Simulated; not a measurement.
PbO₂: single-point calculation

- system: PbO₂ (P4₂/mnm, 6 atoms in the cell)
- method: DFT, PBE, plane waves, PAW, no spin polarisation

The structure derives from an entry of the Crystallography Open Database. The geometry comes from this level: r2SCAN. It belongs to a series of runs on one base structure; here: kpoints.mp_grid.grid = [5, 5, 5]. Figures and captions count atoms from 1; the log counts them from 0 in places.

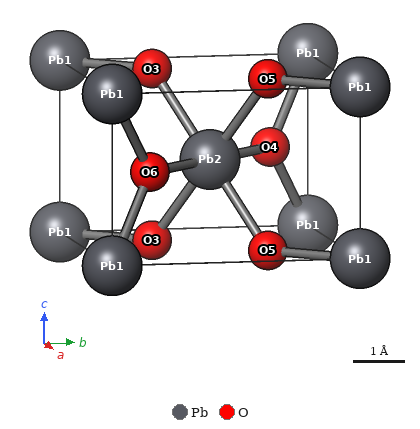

*The structure as given in the input (ball-and-stick view of the cell of the calculation, seen slightly off an axis; atoms are numbered from 1 in the order of the input). An atom can appear more than once, as a periodic image.*

**The input**
```yaml
crystal:
  lattice:
    - [4.9827450799, 0.0, 0.0]
    - [0.0, 4.9827450799, 0.0]
    - [0.0, 0.0, 3.4080397792]
  atoms:
    - { symbol: Pb, position: [0.0, 0.0, 0.0] }
    - { symbol: Pb, position: [0.5, 0.5, 0.5] }
    - { symbol: O, position: [0.3072243866, 0.3072243866, 0.0] }
    - { symbol: O, position: [0.1927756134, 0.8072243866, 0.5] }
    - { symbol: O, position: [0.6927756134, 0.6927756134, 0.0] }
    - { symbol: O, position: [0.8072243866, 0.1927756134, 0.5] }
kpoints:
  mp_grid: { grid: [5, 5, 5] }
hamiltonian:
  xc: pbe
scf:
  occupations: { method: fixed }
  n_extra_bands: 5
output:
  forces: true
  stress: true
  eigenvalues: true
```

Run as:
```bash
dft run input.yaml --threads 4 --pin off --max-ram 4608MiB --backend cpu --events-out ev --progress --plain --runs-dir out
```

**Log**
```
scf.n_extra_bands = 5 over 26 filled bands (N_el = 52.0): the run solves 31 bands
Engine: dft, aarch64-unknown-linux-gnu
Pseudopotentials: kind: paw
Pseudopotential: Pb, paw, valence charge 14, recommended cutoff 420 eV (normal), Pb.paw
Pseudopotential: O, paw, valence charge 6, recommended cutoff 420 eV (normal), O.paw
Functional definition: PBE
  parameter kappa = 0.804
  parameter beta = 0.06672455060314922
  exchange = pbe_x(kappa = kappa, mu = beta*pi^2/3)
  correlation = pbe_c(beta = beta)
Crystal: 6 atoms, lattice volume = 84.614 Å³
Basis set: ecut = 420 eV, 1647 PW (Γ), exchange–correlation on 72×72×48 points (8 copies of the dense FFT grid, shifted against one another)
Bands: 31, of which v1, the nominal top of the filled ones, is band 26 counted from 1 (25 counted from 0)
Symmetry: 16 space group operations
Space group: P42/mnm (ITA 136), of the structure as read, at distance tolerance 4.4e-5 Å
k-points: 18 of 125
Non-local potential: Pb, projectors of the file, l = 0: 2, l = 1: 2, l = 2: 2, l = 3: 2
Non-local potential: O, projectors of the file, l = 0: 2, l = 1: 2, l = 2: 1
PAW form: soft (Blöchl's): semilocal exchange-correlation on the pseudo side does not see the compensation charge
PAW one-centre angular grid: Pb, 590 points (default); XC on 64 Gauss nodes
PAW one-centre angular grid: O, 110 points (default); XC on 64 Gauss nodes
Initial density: superposition of atomic densities (neutral atoms: chi_scale 0, normalization atom), corrected by the library's trained network
Initial wavefunctions: pseudopotential atomic-orbital guess
Functional: x = pbe(κ = 0.804, μ = 0.2195149727645171), c = pbe(β = 0.06672455060314922)
SCF iter   1: F=—  HF=-26077.383505 eV  |F-HF|=—  |Δ(HF+E_count)|=         —  Δρ=3.47e-3  dr2=7.65e-3  ethr=1.77e-3  ⟨swp⟩=5.2  Hψ=2127  notcnv=0  defer=54
preconditioner: auto → Resta (q_TF=auto, 2.516 Å⁻¹)  ε∞=4.5  [insulator: Δε(μ)=0.156 eV  Ē_g=15.656 eV  n_scr=18 (ndim 8)  ℏωp=29.1 eV  f_vac=0.056  ε∞_Penn≈4.5]
SCF iter   2: F=—  HF=-26077.383670 eV  |F-HF|=—  |Δ(HF+E_count)|=   1.64e-4  Δρ=1.52e-3  dr2=1.03e-3  ethr=1.47e-5  ⟨swp⟩=3.0  Hψ=1209  notcnv=0  defer=54
SCF iter   3: F=—  HF=-26077.383923 eV  |F-HF|=—  |Δ(HF+E_count)|=   2.54e-4  Δρ=7.31e-4  dr2=3.90e-4  ethr=1.99e-6  ⟨swp⟩=2.3  Hψ=745  notcnv=0  defer=54
SCF iter   4: F=—  HF=-26077.384126 eV  |F-HF|=—  |Δ(HF+E_count)|=   2.03e-4  Δρ=1.23e-4  dr2=1.44e-5  ethr=7.50e-7  ⟨swp⟩=2.1  Hψ=920  notcnv=0  defer=54
SCF iter   5: F=—  HF=-26077.383951 eV  |F-HF|=—  |Δ(HF+E_count)|=   1.76e-4  Δρ=2.72e-5  dr2=6.02e-7  ethr=2.77e-8  ⟨swp⟩=2.3  Hψ=986  notcnv=0  defer=54
SCF iter   6: F=-26077.383951 eV  HF=-26077.383951 eV  |F-HF|=2.28e-8  |Δ(HF+E_count)|=   7.64e-7  Δρ=6.09e-6  dr2=4.06e-8  ethr=1.92e-10  ⟨swp⟩=13.1  Hψ=3530  notcnv=0
SCF 1 converged in 6 iterations: F = -26077.383951 eV  dr2 = 4.06e-8
  greatest PAW one-centre occupation: 0.988 electrons in one spin orbital (limit 2), on the Pb atom at site 0 (counted from 0), in its partial waves of l = 2
```

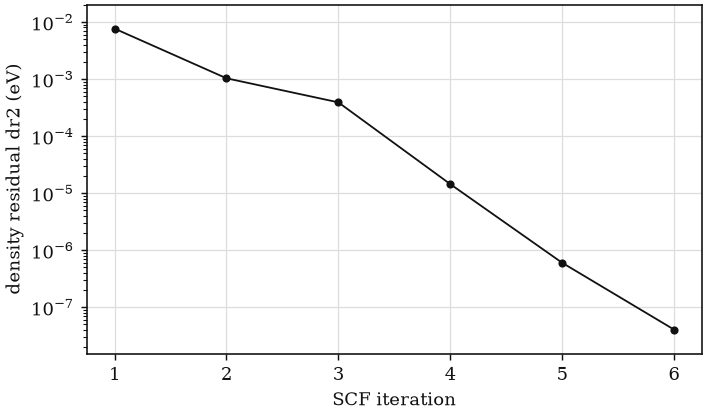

*Convergence of the self-consistent field: density residual dr2 against the SCF iteration.*

The residual falls at every step.

```
SCF converged after 6 iterations
Free energy (F): -26077.383951 eV
Harris-Foulkes:  -26077.383951 eV  (|F-HF|=2.28e-8)
Internal energy: -26077.383951 eV  (E = F + TS)
E sigma→0 (E₀):  -26077.383951 eV
Fermi energy:    7.895513 eV
--- Per-component energies (eV) ---
  E_band       = -82.898693
  E_kinetic    = 1282.528774
  E_local      = -3426.290136  (includes V_loc(G=0)·N_el)
  E_nonlocal   = 904.448608
  E_hartree    = 1319.100610
  E_xc         = -726.722639
  E_vxc        = -630.300988  (∫ρ·V_xc dr)
  E_paw        = -21468.565796  (= ΣΔE_a)
  E_vpaw       = -851.495668  (= ΣTr[D̂ρ^β])
  E_aug_tail   = 0.009615  (compensation charges beyond the density's cutoff)
  E_ewald      = -3961.892987
  E_smearing   = -0.000000  (= −TS)
  E_closure    = 0.000000  (closes the sum)
  Σ components = -26077.383951   (vs F -26077.383951, Δ=0.00e0)
--- Forces (eV/Å), atoms counted from 1 ---
  atom   1  Pb     0.00000000    -0.00000000     0.00000000
  atom   2  Pb    -0.00000000    -0.00000000    -0.00000000
  atom   3  O     -0.01797422    -0.01797422     0.00000000
  atom   4  O      0.01797422    -0.01797422    -0.00000000
  atom   5  O      0.01797422     0.01797422    -0.00000000
  atom   6  O     -0.01797422     0.01797422     0.00000000
  max |Σ_I F_I| component: 1.04e-17 eV/Å
--- Stress (GPa, compression-positive) ---
        5.995218       0.000000       0.000000
        0.000000       5.995218       0.000000
        0.000000       0.000000       7.193082
  P = ⅓ Tr σ = 6.3945 GPa (63.945 kbar)
--- Band table (eV; the first three rows and the last of 18) ---
  k-point 0: bands = ["-10.2920", "-10.1900", "-8.5346", "-8.5346", "-7.5676", "-7.3613", "-7.3254", "-7.3254", "-7.1513", "-7.0379", "-7.0026", "-6.9779", "-6.9779", "-4.8868", "-0.0689", "4.6349", "4.6982", "4.6982", "5.9177", "6.1001", "6.2267", "7.3459", "7.3791", "7.3791", "7.3803", "7.3803", "8.0510", "12.2728", "13.8902", "13.8902", "17.6930"]
  k-point 1: bands = ["-10.0110", "-9.9872", "-9.1424", "-9.1424", "-7.4828", "-7.2587", "-7.1264", "-7.0592", "-7.0592", "-7.0236", "-7.0063", "-6.4768", "-6.4768", "-5.1986", "-0.2020", "3.6394", "4.6078", "4.9712", "4.9712", "6.0799", "6.3306", "6.3306", "6.4102", "7.4462", "7.4462", "7.8024", "9.1605", "12.4839", "15.1511", "15.1511", "16.2950"]
  k-point 2: bands = ["-9.6800", "-9.6800", "-9.5919", "-9.5376", "-7.1306", "-7.1306", "-7.0875", "-7.0721", "-7.0676", "-7.0263", "-6.9932", "-6.1181", "-5.5643", "-5.5643", "0.0549", "1.3970", "4.7866", "4.7866", "4.8182", "5.5184", "5.8640", "5.8640", "6.5431", "7.1991", "7.2570", "7.2570", "11.1116", "12.2244", "16.3229", "17.1467", "17.1467"]
  k-point 17: bands = ["-9.8794", "-9.7132", "-9.5360", "-9.2986", "-7.1482", "-7.1384", "-7.0499", "-7.0389", "-7.0340", "-7.0332", "-6.7914", "-6.5337", "-5.5865", "-5.3838", "0.3189", "0.4580", "4.2591", "4.2880", "4.7944", "5.8521", "6.0714", "6.9989", "7.2709", "7.3115", "7.4320", "7.4568", "10.9852", "11.0982", "16.0261", "16.4902", "17.3775"]
```

**Key numbers**

```json
{"quantity": "outcome", "value": "converged"}
{"quantity": "space group (tolerance 0.01 Å)", "value": "P4₂/mnm (136)"}
{"quantity": "electrons treated", "value": "52"}
{"quantity": "free energy", "value": "−26077.3840 eV"}
{"quantity": "Fermi energy", "value": "7.896 eV"}
{"quantity": "gap on the k-point mesh", "value": "0.16 eV"}
{"quantity": "pressure", "value": "6.39 GPa"}
{"quantity": "largest force (length of the vector)", "value": "0.025 eV/Å"}
{"quantity": "hardware", "value": "4 threads of Arm Neoverse V1, 112 GiB of memory available, shared host"}
{"quantity": "wall time", "value": "1.1 s (CPU time 3.7 s)"}
{"quantity": "peak memory", "value": "0.38 GiB"}
```

**Remarks**

Settings chosen away from the usual ones: kpoints.mp_grid.grid = [5, 5, 5]. Spin–orbit coupling is left out, which matters for Pb. The cell is under a pressure of 6.4 GPa at this level, so it is not at its equilibrium volume.
